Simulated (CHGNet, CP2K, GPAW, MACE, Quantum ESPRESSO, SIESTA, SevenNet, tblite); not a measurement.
# Quantum ESPRESSO on MgAl2C2 (P-3m1) (90 atoms): settings compared

How far do other settings of Quantum ESPRESSO move the forces in MgAl2C2 (P-3m1) (90 atoms)? One run of the same program serves as the yardstick.

Calculated with Quantum ESPRESSO 7.5; the method is named at each step.

### 1. The starting structure

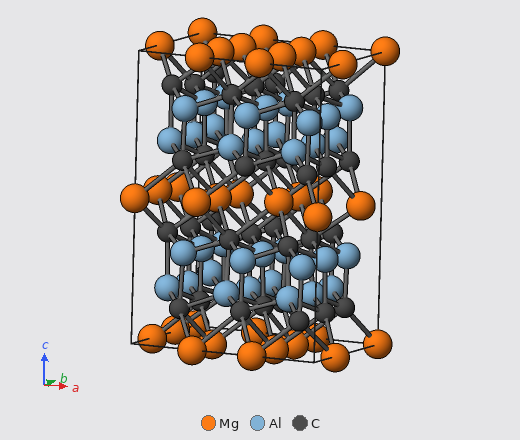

The cell as given, slightly off an axis (magnesium orange, aluminium light blue, carbon dark grey). Bonds to atoms that aren't drawn are left out. Some periodic images of atoms are drawn too.

The cell holds 90 atoms: 18 Mg, 36 Al and 36 C. Cell: a = 10.131 Å, b = 10.131 Å, c = 11.634 Å, α = 90.0°, β = 90.0°, γ = 120.0°. It derives from MgAl2C2 (P-3m1), repeated 3×3×2. MgAl2C2, space group P-3m1, structure from the Crystallography Open Database, 3 x 3 x 2 conventional cells; every coordinate displaced by a Gaussian of 0.01 Å. Then every atom was moved at random, 0.05 Å r.m.s. a Cartesian component.

The yardstick, on the same geometry:

| Item | Value |
| --- | --- |
| method | Kohn-Sham DFT, PBE, SSSP efficiency 1.3.0 pseudopotentials, plane waves (Quantum ESPRESSO 7.5); sssp-pbe-1.3.0-efficiency, cutoffs 45/360 Ry, Γ point |
| r.m.s. force component | 1.396 eV/Å |
| longest force | 4.979 eV/Å |
| pressure | 3.657 GPa |
| gap (highest filled to lowest empty level) | 1.814 eV |
| time | 2.2 min on 4 MPI ranks of Arm Neoverse V2, shared host |
| CPU time | 8.9 min |

### 2. PBE, gbrv-1.5, 40/200 Ry

Method: Kohn-Sham DFT, PBE, GBRV 1.5 ultrasoft pseudopotentials, plane waves.

File pw.in:

```
&control
  calculation = 'scf'
  pseudo_dir = './pseudo'
  outdir = './tmp'
  disk_io = 'none'
  tprnfor = .true.
  tstress = .true.
/
&system
  ibrav = 0
  nat = 90
  ntyp = 3
  ecutwfc = 40
  ecutrho = 200
  nosym = .true.
  occupations = 'smearing'
  smearing = 'fd'
  degauss = 0.003675
/
&electrons
  conv_thr = 4.5e-07
  electron_maxstep = 100
  mixing_beta = 0.2
  mixing_mode = 'local-TF'
  diagonalization = 'david'
/
ATOMIC_SPECIES
Mg 24.305 Mg.upf
Al 26.982 Al.upf
C 12.011 C.upf
CELL_PARAMETERS angstrom
10.13100 0.00000 0.00000
-5.06550 8.77370 0.00000
0.00000 0.00000 11.63400
ATOMIC_POSITIONS crystal
Mg 0.00131 0.99515 0.00119
Al 0.11553 0.21942 0.18463
Al 0.23121 0.11625 0.31749
C 0.10720 0.21629 0.37481
C 0.21734 0.11656 0.12707
Mg 0.99653 0.00601 0.49577
Al 0.10679 0.22520 0.68624
Al 0.22095 0.11450 0.80952
C 0.11056 0.22028 0.87648
C 0.21998 0.09898 0.63394
Mg 0.99991 0.33203 0.99667
Al 0.11245 0.55194 0.17732
Al 0.21768 0.43824 0.31121
C 0.11679 0.55070 0.37175
C 0.21685 0.43925 0.13315
Mg 0.00712 0.33418 0.50423
Al 0.11970 0.55634 0.68721
Al 0.21719 0.42832 0.81008
C 0.11515 0.56450 0.85746
C 0.21916 0.44229 0.63061
Mg 0.00535 0.67446 0.00568
Al 0.11077 0.89981 0.19352
Al 0.22213 0.77716 0.30765
C 0.11552 0.89089 0.37244
C 0.22890 0.79115 0.13065
Mg 0.00422 0.66397 0.49419
Al 0.11302 0.88525 0.69117
Al 0.21519 0.77945 0.81025
C 0.10948 0.88938 0.87783
C 0.22730 0.77310 0.63996
Mg 0.33241 0.00097 0.99828
Al 0.43641 0.21531 0.18612
Al 0.55971 0.10520 0.31297
C 0.44335 0.22359 0.37009
C 0.55439 0.10992 0.13968
Mg 0.33150 0.01142 0.50368
Al 0.44012 0.21759 0.68534
Al 0.56197 0.11175 0.80812
C 0.43603 0.22481 0.86452
C 0.55604 0.11458 0.63458
Mg 0.32845 0.32855 0.99822
Al 0.43984 0.55859 0.17901
Al 0.54991 0.44104 0.31411
C 0.44652 0.56016 0.37000
C 0.56057 0.44853 0.13774
Mg 0.33230 0.33531 0.49847
Al 0.45028 0.56120 0.68340
Al 0.54943 0.44434 0.81340
C 0.44452 0.54664 0.87412
C 0.55597 0.44772 0.63264
Mg 0.33076 0.66762 0.99058
Al 0.44878 0.88518 0.18174
Al 0.56250 0.77339 0.30716
C 0.45535 0.89544 0.37238
C 0.55107 0.77553 0.12896
Mg 0.33825 0.66297 0.49220
[... 30 atom lines left out ...]
Al 0.77931 0.89211 0.69074
Al 0.88932 0.78124 0.81421
C 0.78783 0.89524 0.85995
C 0.89427 0.78135 0.63155
K_POINTS gamma
```

Run with:

```bash
OMP_NUM_THREADS=1 mpirun -np 2 pw.x -in pw.in > output.txt
```

Output:

```text
Program PWSCF
     gamma-point specific algorithms are used
     Parallelization info
     sticks:   dense  smooth     PW     G-vecs:    dense   smooth      PW
     Min        2520    2015    507               166684   119247   14904
     Max        2521    2018    508               166691   119258   14907
     Sum        5041    4033   1015               333375   238505   29811
     bravais-lattice index     =            0
     lattice parameter (alat)  =      19.1448  a.u.
     unit-cell volume          =    6978.4787 (a.u.)^3
     number of atoms/cell      =           90
     number of atomic types    =            3
     number of electrons       =       432.00
     number of Kohn-Sham states=          259
     kinetic-energy cutoff     =      40.0000  Ry
     charge density cutoff     =     200.0000  Ry
     scf convergence threshold =      4.5E-07
     mixing beta               =       0.2000
     number of iterations used =            8  local-TF  mixing
     Exchange-correlation= SLA  PW   PBE  PBE
                           (   1   4   3   4   0   0   0)
     crystal axes: (cart. coord. in units of alat)
               a(1) = (   1.000000   0.000000   0.000000 )
               a(2) = (  -0.500000   0.866025   0.000000 )
               a(3) = (   0.000000   0.000000   1.148357 )
     reciprocal axes: (cart. coord. in units 2 pi/alat)
               b(1) = (  1.000000  0.577350 -0.000000 )
               b(2) = (  0.000000  1.154701  0.000000 )
               b(3) = (  0.000000 -0.000000  0.870810 )
     PseudoPot. # 1 for Mg:
     Pseudo is Ultrasoft, Zval = 10.0
     PseudoPot. # 2 for Al:
     Pseudo is Ultrasoft + core correction, Zval =  3.0
     PseudoPot. # 3 for C :
     Pseudo is Ultrasoft + core correction, Zval =  4.0
     atomic species   valence    mass     pseudopotential
     Mg               10.00    24.30500     Mg( 1.00)
     Al                3.00    26.98200     Al( 1.00)
     C                 4.00    12.01100     C ( 1.00)
     No symmetry found
   Cartesian axes
     number of k points=     1  Fermi-Dirac smearing, width (Ry)=  0.0037
                       cart. coord. in units 2pi/alat
        k(    1) = (   0.0000000   0.0000000   0.0000000), wk =   2.0000000
     Dense  grid:   166688 G-vectors     FFT dimensions: (  90,  90, 100)
     Smooth grid:   119253 G-vectors     FFT dimensions: (  80,  80,  90)
     Initial potential from superposition of free atoms
     starting charge     426.5057, renormalised to     432.0000
     Starting wfcs are  378 randomized atomic wfcs
     Self-consistent Calculation
     iteration #  1     ecut=    40.00 Ry     beta= 0.20
     total energy              =   -2913.11294727 Ry
     estimated scf accuracy    <      18.66686496 Ry
     iteration #  2     ecut=    40.00 Ry     beta= 0.20
     total energy              =   -2908.41772226 Ry
     estimated scf accuracy    <      11.31463374 Ry
     iteration #  3     ecut=    40.00 Ry     beta= 0.20
     total energy              =   -2910.02950073 Ry
     estimated scf accuracy    <       1.06811299 Ry
     iteration #  4     ecut=    40.00 Ry     beta= 0.20
     negative rho (up, down):  8.021E-03 0.000E+00
     total energy              =   -2909.80125070 Ry
     estimated scf accuracy    <       0.54609768 Ry
     iteration #  5     ecut=    40.00 Ry     beta= 0.20
     negative rho (up, down):  1.579E-03 0.000E+00
     total energy              =   -2909.86836104 Ry
     estimated scf accuracy    <       0.04773142 Ry
     iteration #  6     ecut=    40.00 Ry     beta= 0.20
     total energy              =   -2909.87271573 Ry
     estimated scf accuracy    <       0.02395726 Ry
[...]
total energy              =   -2909.87088830 Ry
[...]
iteration # 15     ecut=    40.00 Ry     beta= 0.20
     total energy              =   -2909.87088819 Ry
     estimated scf accuracy    <       0.00000191 Ry
     iteration # 16     ecut=    40.00 Ry     beta= 0.20
     total energy              =   -2909.87088831 Ry
     estimated scf accuracy    <       0.00000086 Ry
     iteration # 17     ecut=    40.00 Ry     beta= 0.20
     End of self-consistent calculation
          k = 0.0000 0.0000 0.0000 ( 14906 PWs)   bands (ev):
   -66.9538 -66.9527 -66.8855 -66.8728 -66.8544 -66.7776 -66.7670 -66.6798
   -66.6586 -66.6542 -66.6539 -66.6362 -66.5941 -66.5310 -66.4890 -66.4769
   -66.4644 -66.4422 -33.7319 -33.7267 -33.7206 -33.7186 -33.7154 -33.7135
   -33.6659 -33.6516 -33.6500 -33.6479 -33.6466 -33.6306 -33.6281 -33.6228
   -33.6170 -33.5641 -33.5492 -33.5414 -33.5347 -33.5342 -33.5276 -33.4558
   -33.4532 -33.4406 -33.4403 -33.4361 -33.4334 -33.4287 -33.4235 -33.4228
[...]
11.9738  12.0226  12.1080  12.1292  12.2289  12.2667  12.2835  12.3117
    12.3709  12.4430  12.4613  12.7257  12.9091  13.0121  13.0511  13.0886
    13.1138  13.1744  13.2454  13.2713  13.3095  13.3457  13.3795  13.3965
    13.4267  13.4385  13.4615
     the Fermi energy is     9.4874 ev
!    total energy              =   -2909.87088841 Ry
     estimated scf accuracy    <       0.00000019 Ry
     smearing contrib. (-TS)   =      -0.00000001 Ry
     internal energy E=F+TS    =   -2909.87088840 Ry
     The total energy is F=E-TS. E is the sum of the following terms:
     one-electron contribution =   -1775.34433478 Ry
     hartree contribution      =    1027.76096083 Ry
     xc contribution           =    -594.79118632 Ry
     ewald contribution        =   -1567.49632812 Ry
     convergence has been achieved in  17 iterations
     Forces acting on atoms (cartesian axes, Ry/au):
     atom    1 type  1   force =    -0.00849748    0.00758937   -0.00945271
     atom    2 type  2   force =    -0.06667329   -0.01555890   -0.07626301
     atom    3 type  2   force =    -0.04877312   -0.00910828    0.12370693
     atom    4 type  3   force =     0.00390927    0.01745125   -0.07793331
     atom    5 type  3   force =     0.05244045   -0.02491862    0.05580042
     atom    6 type  1   force =     0.01286607   -0.01874947    0.01733345
[...]
atom   88 type  2   force =     0.02372822   -0.02126979    0.08907359
     atom   89 type  3   force =    -0.05246030   -0.00670631   -0.01062174
     atom   90 type  3   force =    -0.01929479   -0.00837266    0.06304416
     Total force =     0.888686     Total SCF correction =     0.001519
     Computing stress (Cartesian axis) and pressure
          total   stress  (Ry/bohr**3)                   (kbar)     P=       36.16
   0.00037084  -0.00000581  -0.00002019           54.55       -0.85       -2.97
  -0.00000581   0.00040393   0.00001725           -0.85       59.42        2.54
  -0.00002019   0.00001725  -0.00003725           -2.97        2.54       -5.48
     Message from routine punch:
     Nothing written, as per user request (disk_io='none')
```

Run time: 2.2 min. Hardware: 2 MPI ranks of Arm Neoverse V2, shared host; peak memory 1.1 GiB; 4.5 min of CPU time.

Banners, paths, timers and routine set-up lines are dropped from the logs unmarked, and long logs keep their key lines alone; longer cuts are marked.

Against the reference:

| Item | Value |
| --- | --- |
| r.m.s. force component | 1.391 eV/Å |
| r.m.s. difference of force components | 9.707 meV/Å |
| longest difference of force vectors | 29.21 meV/Å |
| force difference over r.m.s. force | 0.6955 % |
| slope of forces against the reference's | 0.9963 |
| correlation of force components | 1 |
| gap (highest filled to lowest empty level) | 1.823 eV |
| gap difference | 0.009 eV |
| pressure | 3.616 GPa |
| pressure difference | -0.0407 GPa |

Length of the force difference by element (eV/Å):

```tsv
element	atoms	mean	most
Al	36	0.019	0.029
C	36	0.016	0.028
Mg	18	0.0058	0.010
```

Levels nearest the highest filled one (eV from it): -0.82, -0.71, -0.70, -0.67, -0.58, -0.54, -0.50, -0.46, -0.20, -0.19, 0.00, 0.00, 1.82, 1.87, 2.14, 2.23, 2.31, 2.32, 2.38, 2.40, 2.45, 2.49, 2.52, 2.55.

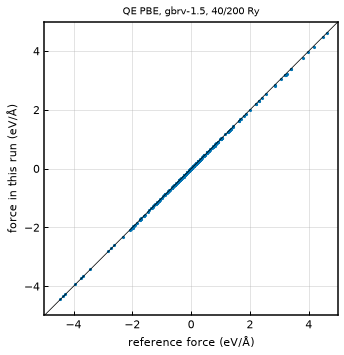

Force components against those of the reference; the line marks equality.

Local excerpt of 11 atoms (numbers count through the whole input) about Al83, which bears the longest force; x, y, z are measured from there.

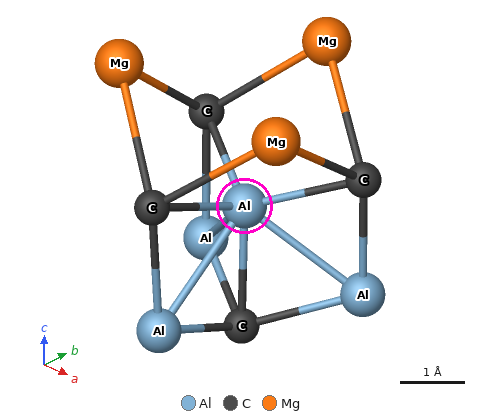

The atoms of the table, within 3.0 Å (arrows a, b, c point along x, y, z); some may hide others; the central atom is ringed.

```tsv
atom	x	y	z	distance (Å)	Fx	Fy	Fz (eV/Å)
Al83	0.00	0.00	0.00	0.00	0.03	-1.84	4.59
C84	-1.68	0.87	0.74	2.03	0.22	0.10	-2.07
C85	0.06	-0.13	-2.05	2.05	-0.55	1.30	0.88
C24	1.72	0.91	0.74	2.08	-0.24	0.08	-1.95
C74	0.04	-2.12	0.76	2.25	-0.36	1.33	-1.75
Al22	1.63	0.99	-1.34	2.33	1.29	-0.40	-3.64
Al82	-1.66	0.84	-1.46	2.36	-0.24	0.44	-2.71
Al72	0.06	-1.98	-1.45	2.46	-0.95	-1.20	-0.89
Mg6	-0.06	1.92	2.17	2.90	0.33	-0.48	0.45
Mg26	1.75	-1.08	2.15	2.98	-0.45	0.13	0.57
Mg86	-1.75	-1.02	2.26	3.04	0.77	-0.18	-0.35
```

Forces lie 0.70 % from the reference's, at 0.50 times its CPU time (on 2 against 4 cores).

### 3. PBE, sssp-1.3.0-efficiency, 45/360 Ry, paro

Method: Kohn-Sham DFT, PBE, SSSP efficiency 1.3.0 pseudopotentials, plane waves.

The pseudopotential files are exchanged too: ./pseudo now holds the set sssp-pbe-1.3.0-efficiency.

Edit pw.in of step 2 so:

```diff
@@ -12,4 +12,4 @@
   ntyp = 3
-  ecutwfc = 40
-  ecutrho = 200
+  ecutwfc = 45
+  ecutrho = 360
   nosym = .true.
@@ -24,3 +24,3 @@
   mixing_mode = 'local-TF'
-  diagonalization = 'david'
+  diagonalization = 'paro'
 /
```

Run with:

```bash
OMP_NUM_THREADS=1 mpirun -np 4 pw.x -in pw.in > output.txt
```

Output:

```text
[banner, memory and clock lines left out]
Program PWSCF
     gamma-point specific algorithms are used
     one sub-group per band group will be used
[... lines left out ...]
     total energy              =   -2688.27107003 Ry
[... lines left out ...]
     total energy              =   -2690.11686543 Ry
[... lines left out ...]
     total energy              =   -2690.13473561 Ry
[... lines left out ...]
     total energy              =   -2690.13473415 Ry
[... lines left out ...]
     the Fermi energy is     8.7449 ev
!    total energy              =   -2690.13473429 Ry
[... lines left out ...]
     The total energy is F=E-TS. E is the sum of the following terms:
[... lines left out ...]
     convergence has been achieved in  14 iterations
     Forces acting on atoms (cartesian axes, Ry/au):
     atom    1 type  1   force =    -0.00842632    0.00768657   -0.00948982
     atom    2 type  2   force =    -0.06723815   -0.01568917   -0.07644734
     atom    3 type  2   force =    -0.04923822   -0.00918631    0.12432400
[...]
atom   89 type  3   force =    -0.05268919   -0.00672612   -0.00979685
     atom   90 type  3   force =    -0.01944310   -0.00840969    0.06280887
     Total force =     0.891932     Total SCF correction =     0.000715
     Computing stress (Cartesian axis) and pressure
          total   stress  (Ry/bohr**3)                   (kbar)     P=       36.53
   0.00037712  -0.00000592  -0.00002035           55.48       -0.87       -2.99
  -0.00000592   0.00041049   0.00001747           -0.87       60.38        2.57
  -0.00002035   0.00001747  -0.00004263           -2.99        2.57       -6.27
     Message from routine punch:
     Nothing written, as per user request (disk_io='none')
```

Run time: 2.8 min. Hardware: 4 MPI ranks; peak memory 2.8 GiB.

Numbers from this run, and their distance from the reference:

```
r.m.s. force component                           : 1.396 eV/Å
r.m.s. difference of force components            : 0.076 meV/Å
longest difference of force vectors              : 0.312 meV/Å
force difference over r.m.s. force               : 0.0054 %
slope of forces against the reference's          : 1
correlation of force components                  : 1
gap (highest filled to lowest empty level) : 1.814 eV
gap difference                                   : -0.0001 eV
pressure                                         : 3.653 GPa
pressure difference                              : -0.004 GPa
energy less the same-level run's                 : 0 meV/atom
r.m.s. force difference from the same-level run  : 0.076 meV/Å
```

Against the first run (0.70 %), the force difference from the reference is 0.0054 %, at 2.5 times the CPU time (on 4 against 2 cores).

The run ends at a pressure of 3.65 GPa, with forces up to 5.0 eV/Å.

### 4. The ladder

Differences are against the plane-wave reference, forces as r.m.s. over components; share is that over the reference's r.m.s. force, slope the least-squares factor from reference forces to these. Total energies of different programs have different zeros and aren't compared.

```tsv
run	Δ force, r.m.s. (meV/Å)	share (%)	slope	Δ pressure (GPa)	Δ gap (eV)	cores	CPU time	memory (GiB)
reference	-	-	-	-	-	4	8.9 min	2.7
QE PBE, gbrv-1.5, 40/200 Ry	9.71	0.696	0.996	-0.0407	0.009	2	4.5 min	1.1
QE PBE, sssp-1.3.0-efficiency, 45/360 Ry, paro	0.076	0.0054	1.000	-0.004	-1.0e-4	4	11 min	2.8
```

CPU time is summed over cores on a shared host, where runs went side by side, so it is rough. Symmetry, cutoffs, thresholds, outputs and thread counts weren't matched or tuned between programs; memory under MPI is the largest rank's times the ranks.

Within one program, basis, potentials and functional, energies share a zero. Each run against its twin at the usual cutoff or grid and solver:

```tsv
run	twin	Δ energy (meV/atom)	Δ force, r.m.s. (meV/Å)	CPU time over the twin's
QE PBE, sssp-1.3.0-efficiency, 45/360 Ry, paro	sssp-1.3.0-efficiency, 45/360 Ry	0	0.076	1.2
```

### 5. Summary of results

```
nearest in forces : QE PBE, sssp-1.3.0-efficiency, 45/360 Ry, paro, 0.0054 %
its CPU time      : 11 min
```

PBE on plane waves or a grid with other potentials, cutoffs or grids differs from the reference by 0.70 % (QE PBE, gbrv-1.5, 40/200 Ry) of the r.m.s. force; this holds the reference's own error, so differences of a few per cent don't tell which side is nearer the exact PBE result. With the reference's own potentials and cutoffs, another solver or threshold moves forces by 0.0054 % (QE PBE, sssp-1.3.0-efficiency, 45/360 Ry, paro). None of the electronic-structure runs in the table takes under half the reference's CPU time of 8.9 min; they take 0.50 to 1.3 times as much. PBE gaps agree with the reference's 1.81 eV within 0.009 eV. These are spacings on the run's k-points, which needn't hold the band edges. The potentials hold different valence shells: 288 electrons in the reference, 432 in Quantum ESPRESSO with GBRV; this bears on time and differences. The reference's pressure holds the uncorrected Pulay stress of its 45 Ry basis, so small pressure differences, and their order, may be the reference's own error. The reference's stress is far from hydrostatic: its diagonal is 5.6, 6.0, -0.6 GPa, compression counted positive. The published positions, changed by the recipe (random displacements or longer bonds to H), lie far from the minimum at this level of theory. The reference's pressure of 3.7 GPa belongs to a cell and atoms that aren't relaxed at this level. The electronic-structure runs sample only Γ, in a cell whose shortest periodic width is 9 Å.

[Also dropped from logs without a mark: logging warnings of Python, and SIESTA's first energy breakdown and zero terms.]

[Logs are printed without paths, hosts, clocks, repeated set-up lines and the standing remarks that a program may print on its own settings, such as how far it seeks lower states.]

[Hosts, paths, dates, database ids (printed as entryN), source tags and the programs' standing remarks are cut or masked in the printed files.]
